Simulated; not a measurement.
# Charge state −1 of F_O in Al2O3 (R-3c), part 2 of 2

Aim: the structure, spin and electronic states of F_O in Al2O3 (R-3c) with charge −1. The model is a cell of 80 host atoms with 1 O taken out and 1 F put in.

Plane-wave PAW DFT, PBE; relaxation and single points of a defect supercell at fixed charge in a uniform background.

So far: Set-up; Relaxation, PBE.

## Step 3: Single point

Level of this step: plane-wave PAW DFT, PBE; single point of a charged defect supercell on the structure relaxed with PBE; PAW set soft_1.

This run also reports how far each state near the gap is spread.

qm1.point/input.yaml reads:

```yaml
crystal:
  checkpoint: "../qm1.relax_smeared.run"
  host: checkpoint
total_charge: -1
basis:
  ecutwfc: 420
  xc_grid: 2
hamiltonian:
  xc: pbe
  pseudopotentials: { kind: paw, paw: { folder: soft_1 } }
kpoints:
  mp_grid: { grid: [1, 1, 1] }
scf:
  occupations: { method: fermi_dirac, width: 0.01 }
  max_iter: 80
output:
  forces: true
  eigenvalues: true
  charged_corrections:
    epsilon: [3.29, 3.29, 3.26]
    static_epsilon: [9.66, 9.66, 11.75]
    defect_position: [0.625, 0.278075, 0.471925]
  eigenstates: { localisation: true }
  populations: true
  band_densities: [{ bands: [v1, v1] }, { bands: [c1, c1] }]
  write_density: true
  write_potential: true
  volumetric_format: npy
checkpoint:
  read: "../qm1.relax_smeared.run"
  write: "../qm1.point.run"
  compress: false
  write_wavefunctions: false
  write_every: 100000
```

On the command line:

```sh
dft run input.yaml --threads 4 --pin off --max-ram 7536MiB --backend cpu --events-out ev --progress --plain --runs-dir out
```

Numbers of over 12 decimals in the logs are rounded to 6 here.

What it wrote:

```text
[...]
Warning: the atoms were moved onto the symmetric positions of the space group found under crystal.symmetry.tolerance 1.0e-5 (fractional; [...]
Warning: checkpoint.read: the run can stay near the saved state's solution: 66 site(s) moved relative to the saved geometry (max |Δs| = 3.739e-6 fractional); [...]
crystal.checkpoint: the structure is that of <dir>, a `relax` run, at its step 5: its result, under pbe at a charge of -1 e; 80 atoms read, 0 with a starting moment; crystal.structure_sha256 for this input is
[...]
Crystal: 80 atoms, lattice volume = 700.532 Å³
Basis set: ecut = 420 eV, 13721 PW (Γ), exchange–correlation on 144×144×144 points (8 copies of the dense FFT grid, shifted against one another)
Bands: 273, of which v1, the nominal top of the filled ones, is band 193 counted from 1 (192 counted from 0)
Symmetry: 2 space group operations
[...]
k-points: 1
[...]
iter 1 solved again at ethr=4.87e-8 eV; its pass at ethr=3.10e-3 eV (dr2=1.88e-4 eV) is discarded
SCF iter   1: F=—  HF=-44781.162204 eV  |F-HF|=—  |Δ(HF+E_count)|=         —  Δρ=1.37e-6  dr2=9.83e-9  ethr=4.87e-8  ⟨swp⟩=9.0  Hψ=2574  notcnv=0  defer=17
eigensolver tolerance schedule: the retry pair's looser diagonalisation over-reported the residual by 19116.94 of it (diagonalisation noise at 0.43 of the residual, at the tolerance the schedule requests for it); [...]
[...]
SCF iter   2: F=—  HF=-44781.162749 eV  |F-HF|=—  |Δ(HF+E_count)|=   5.45e-4  Δρ=7.80e-7  dr2=3.37e-9  ethr=2.55e-12  ⟨swp⟩=21.0  Hψ=2097  notcnv=0
SCF iter   3: F=-44781.162749 eV  HF=-44781.162749 eV  |F-HF|=3.71e-10  |Δ(HF+E_count)|=  1.46e-11  Δρ=3.75e-7  dr2=9.86e-10  ethr=1.00e-12  ⟨swp⟩=4.0  Hψ=1270  notcnv=0
SCF 1 converged in 3 iterations: F = -44781.162749 eV  dr2 = 9.86e-10
[...]
SCF converged after 3 iterations
Free energy (F): -44781.162749 eV
[...]
Internal energy: -44781.162749 eV  (E = F + TS)
E sigma→0 (E₀):  -44781.162749 eV
Fermi energy:    14.151685 eV
[...]
--- Forces (eV/Å), atoms counted from 1 ---
  atom   1  Al    -0.00026050     0.00066213    -0.00001389
  atom   2  Al     0.00144514    -0.00012185     0.00063699
  [... 13 atoms left out ...]
  atom  16  O     -0.00006340     0.00070571    -0.00003795
  [... 1 atom left out ...]
  atom  18  O      0.00056956     0.00047769     0.00113934
  [... 22 atoms left out ...]
  atom  41  Al    -0.00061704    -0.00131246    -0.00063699
  [... 7 atoms left out ...]
  atom  49  F     -0.00148636     0.00257446     0.00000000
  [... 3 atoms left out ...]
  atom  53  Al     0.00040580    -0.00006978    -0.00007510
  atom  54  Al    -0.00014247    -0.00038632     0.00007510
  [... 2 atoms left out ...]
  atom  57  O      0.00030510    -0.00051584     0.00012481
  atom  58  O     -0.00069847    -0.00025441    -0.00113934
  [... 21 atoms left out ...]
  atom  80  O     -0.00057946     0.00040776     0.00003795
  max |Σ_I F_I| component: 5.40e-6 eV/Å
[...]
F Makov-Payne    = n/a  (the rows are of the electrons' constant alone; dft place-levels tells what screens the charge)
[...]
--- Band table (eV) ---
[...]
--- Löwdin populations: 80 sites ---
  site symbol       q [e]
     0     Al      1.7570
     1     Al      1.7490
  [... 13 atoms left out ...]
    15      O      6.7932
  [... 1 atom left out ...]
    17      O      6.7934
  [... 22 atoms left out ...]
    40     Al      1.7490
  [... 7 atoms left out ...]
    48      F      7.4083
  [... 3 atoms left out ...]
    52     Al      1.7496
    53     Al      1.7496
  [... 2 atoms left out ...]
    56      O      6.7980
    57      O      6.7934
  [... 21 atoms left out ...]
    79      O      6.7932
  spilling = 0.007502 (of n_electrons = 386.000000)
--- Band densities, each state counted as filled ---
  window                                       electrons  max residual (eV)  cut levels
  bands: [v1, v1]                               2.000000             1.8e-9           0
  bands: [c1, c1]                               2.000000             1.3e-4           0
```

It took 14 s on 4 threads of Arm Neoverse N1, shared host; peak memory 0.92 GiB; 51 s of CPU time.

States next to the filling edge at the first k-point, on the run's own zero (eigenstates.tsv). The participation number counts the atoms that a state is spread over, of 80; bands count from 0.

| spin | band | energy (eV) | occupation | participation | largest share on | share |
| --- | --- | --- | --- | --- | --- | --- |
| both | 187 | 7.111 | 2.00 | 26.9 | O79 | 0.09 |
| both | 188 | 7.115 | 2.00 | 23.9 | O36 | 0.10 |
| both | 189 | 7.275 | 2.00 | 48.4 | O36 | 0.03 |
| both | 190 | 7.281 | 2.00 | 47.3 | O39 | 0.03 |
| both | 191 | 7.316 | 2.00 | 48.1 | O19 | 0.03 |
| both | 192 | 13.019 | 2.00 | 76.1 | F49 | 0.03 |
| both | 193 | 15.284 | 0.00 | 29.7 | F49 | 0.12 |
| both | 194 | 15.594 | 0.00 | 61.2 | Al53 | 0.03 |
| both | 195 | 15.913 | 0.00 | 64.4 | F49 | 0.04 |
| both | 196 | 16.218 | 0.00 | 55.3 | Al53 | 0.05 |
| both | 197 | 16.276 | 0.00 | 53.4 | O16 | 0.04 |

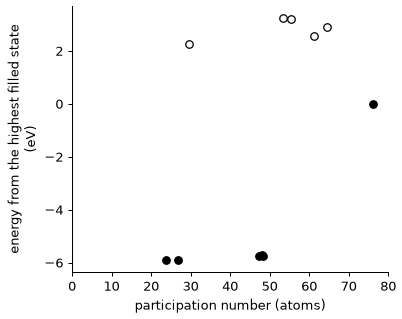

States next to the filling edge at the first k-point: energy against spread. Filled marks are occupied, open marks empty.

Under PBE at the zone centre alone, the highest filled state is spread over 76 of 80 atoms, and the lowest empty one, 2.27 eV above it, is spread over 30 of 80 atoms.

Valence electrons by atom (Löwdin), nearest atoms first, with the excess over far atoms of the same element, which can also hold differences between inequivalent host sites (the log counts sites from 0):

```
atom  distance from the centre (Å)  electrons  excess
 F49                          0.15      7.408       -
Al41                          2.02      1.749  -0.009
 Al2                          2.02      1.749  -0.009
Al54                          2.11      1.750  -0.008
Al53                          2.11      1.750  -0.008
 O16                          2.51      6.793  -0.003
 O80                          2.51      6.793  -0.003
 O58                          2.63      6.793  -0.003
```

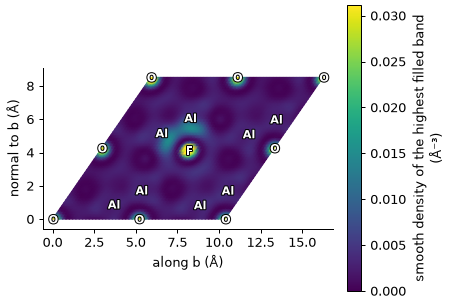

Smooth density of the highest filled band in the bc plane at fractional x = 0.625, through the centre, with atoms of Al and F and O within 0.45 Å of it.

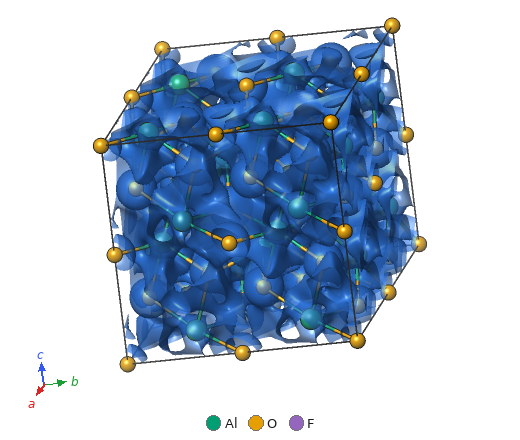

Surface of smooth density of the highest filled band = 0.0027 Å⁻³, which holds about 70 % of the integral of its size. Bonds to atoms that aren't drawn are left out.

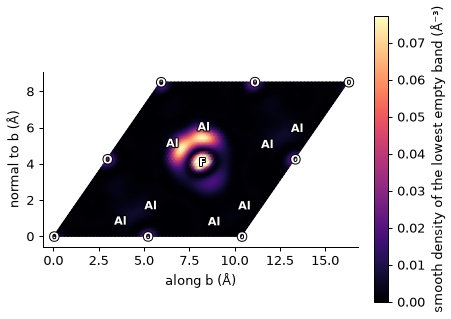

Smooth density of the lowest empty band in the bc plane at fractional x = 0.625, through the centre, with atoms of Al and F and O within 0.45 Å of it.

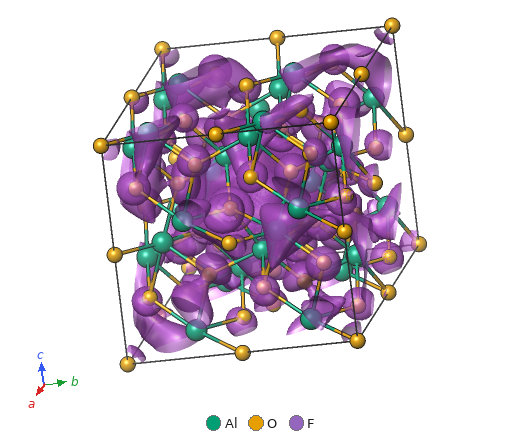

Surface of smooth density of the lowest empty band = 0.0043 Å⁻³, which holds about 70 % of the integral of its size. Bonds to atoms that aren't drawn are left out.

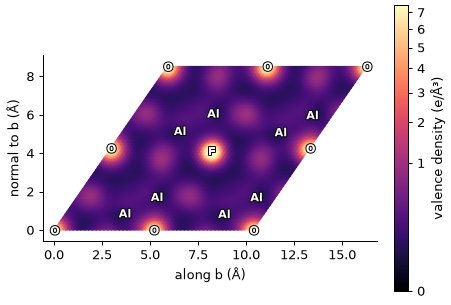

Valence density in the bc plane at fractional x = 0.625, through the centre, with atoms of Al and F and O within 0.45 Å of it. It is the smooth field of the valence electrons, not physical close to the nuclei. The colour scale is stretched toward low values.

From the caveats of place-levels on the PBE run of this state at the zone centre alone, each cut to its opening words:

- charge −1: it parts from the run at its places by a charge that spreads by about 3.1 Å along one vector (1.4 Å or more is wide), by its potential at epsilon [3.29, 3.29, [...]
- charge −1: its only k-point is the zone centre, where a defect's energies can be off by tenths of an eV or more

## Step 4: Outcome

```json
{"charge": "−1", "total moment": "none, the run has no spin polarisation", "energy gained in the first finished relaxation of this state as set up": "2.37 eV, from the randomly displaced start", "largest displacement from the ideal sites": "0.15 Å", "neighbours of F49": "Al 1.95, Al 1.95, Al 2.22, Al 2.22, O 2.64, O 2.64, O 2.66, O 2.66, O 2.67, O 2.67 Å", "move of F49 off its site": "0.15 Å", "highest filled state at the first k-point": "spread over 76 of 80 atoms", "lowest empty state at the first k-point": "2.27 eV above it, spread over 30 of 80 atoms"}
```

At charge −1 the cell relaxes by 2.37 eV from its start (a figure that depends in part on that start) in its first finished relaxation; after the last one (PBE) atoms stand up to 0.15 Å from the ideal sites; at the first k-point the highest filled state is spread over 76 of 80 atoms and the lowest empty one lies 2.27 eV above it. place-levels (PBE) holds charge −1 at 0 μB. The energy fell by 2.369 eV from the randomly displaced start; against the sites as typed, F49 ends farthest off, by 0.15 Å, once the mean shift is taken out. Against a neutral run at the same places, place-levels reads the difference in charge as wide (3.07 Å where it is widest against the cell, wide from 1.37 Å); the carrier so read can be that of either run. Keep in mind: sampling at the zone centre alone can move energies of charged and open-shell states by tenths of an eV or more in cells of this size; PBE makes the gap too small and tends to spread out bound carriers.

[Logs are printed without paths, hosts, clocks, repeated set-up lines and the standing remarks that a program may print on its own settings, such as how far it seeks lower states.]

[Hosts, paths, dates, database ids (printed as entryN), source tags and the programs' standing remarks are cut or masked in the printed files.]

[A defect's name tells the site on which it was built; relaxed atoms can leave that site.]

[For some hosts the program warned that the k-mesh of the response run may be too coarse for force constants and the static dielectric constant; such warnings are not shown here.]
